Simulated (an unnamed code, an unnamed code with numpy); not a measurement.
# InP: gap against V/V0, fitted and tested on a withheld row

The database entry behind the starting cell differs from later determinations by our own check (0.1 to 0.3 % short, probably kX units), so it need not match the best structure at ambient conditions.

System: InP, 1 In and 1 P in the cell, space group F-43m. Cell as run: a = 4.176, b = 4.176, c = 4.176 Å, angles 60.0, 60.0, 60.0°, 2 atoms. From the study “InP: band edges against volume”.

Method: DFT r2SCAN, spin-orbit coupling, plane waves, PAW; PAW set soft_1 (unnamed code). Settings shared by all rows: cutoff 500 eV, 6×6×6 k-mesh. A parabola through the 5 volumes nearest rest with the conduction minimum at Γ gives dE_g/dlnV = -5.83 eV at V/V0 = 1, and the pressures give a bulk modulus of 69 GPa there, so the gap moves by 85 meV/GPa. Semilocal functionals usually give gaps that are too small, and light masses that are too light along with them.

Symmetry fixes shape and sites; hole masses are thermal values and scatter by a few per cent.

The table, with one value held back:

```csv
V/V0,gap (eV)
0.88,1.734
0.91,1.545
0.94,?
0.96,1.238
0.98,1.118
1,1.001
1.02,0.885
1.04,0.772
1.06,0.660
```

Q: Choose a law, fit it, and give the withheld gap (V/V0 = 0.94).

**Law.** While the same band edges bound the gap, it moves smoothly with the deformation; a parabola in u = ln(V/0.98) holds the slope and its change. In symbols, E_g = c0 + c1 u + c2 u², with gap in eV.

**Fit.** Least squares on 8 rows gives c0 = 1.11843, c1 = -5.79436 and c2 = -0.65427.

```csv
V/V0,u,computed,fit,computed − fit
0.88,-0.10763,1.734,1.7345,-0.0005
0.91,-0.074108,1.545,1.5442,0.0008
0.96,-0.020619,1.238,1.2376,0.0004
0.98,0,1.118,1.1184,-0.0004
1,0.020203,1.001,1.0011,-0.0001
1.02,0.040005,0.885,0.8856,-0.0006
1.04,0.059423,0.772,0.7718,0.0002
1.06,0.078472,0.660,0.6597,0.0003
```

The slope at u = 0 is -5.79 eV per unit of ln V, the volume deformation potential of the gap.

**Prediction.** At V/V0 = 0.94, u = -0.041673, so the law predicts 1.3588 eV. The computed value is 1.360 eV, 0.0012 above the prediction (0.1 % of it). The row lies between fitted rows, so this is an interpolation. The miss is 2.8 times the rms residual of the fit, 0.0004.

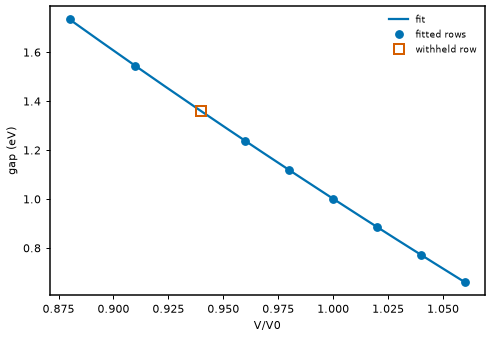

The rows, the fitted law and the withheld row.

Wall times in the study that this comes from, which may hold more runs than are used here (unnamed code, r2SCAN, spin-orbit, InP, 2 atoms, k-mesh 6×6×6, cutoff 500 eV), all on 4 threads of Intel Xeon at 2.70GHz, shared host:

| run | dense mesh | runs | wall time |
| --- | --- | --- | --- |
| SCF | – | 10 | 3.7 to 5.5 s each |
| cell relaxation | – | 2 | 13 to 18 s each |
| SCF, dense-mesh levels and bands, from a saved state | 12×12×12 | 9 | 14 to 18 s each |
| SCF and states at listed k-points, from a saved state | – | 9 | 15 to 24 s each |

Each time is that of one step. Some steps read the files of earlier runs, which need not all be listed here.

[Launcher and loader lines and one remark on files are left out of these logs.]

[Logs are printed without paths, hosts, clocks, repeated set-up lines and the standing remarks that a program may print on its own settings, such as how far it seeks lower states.]

[Hosts, paths, dates, database ids (printed as entryN), source tags and the programs' standing remarks are cut or masked in the printed files.]
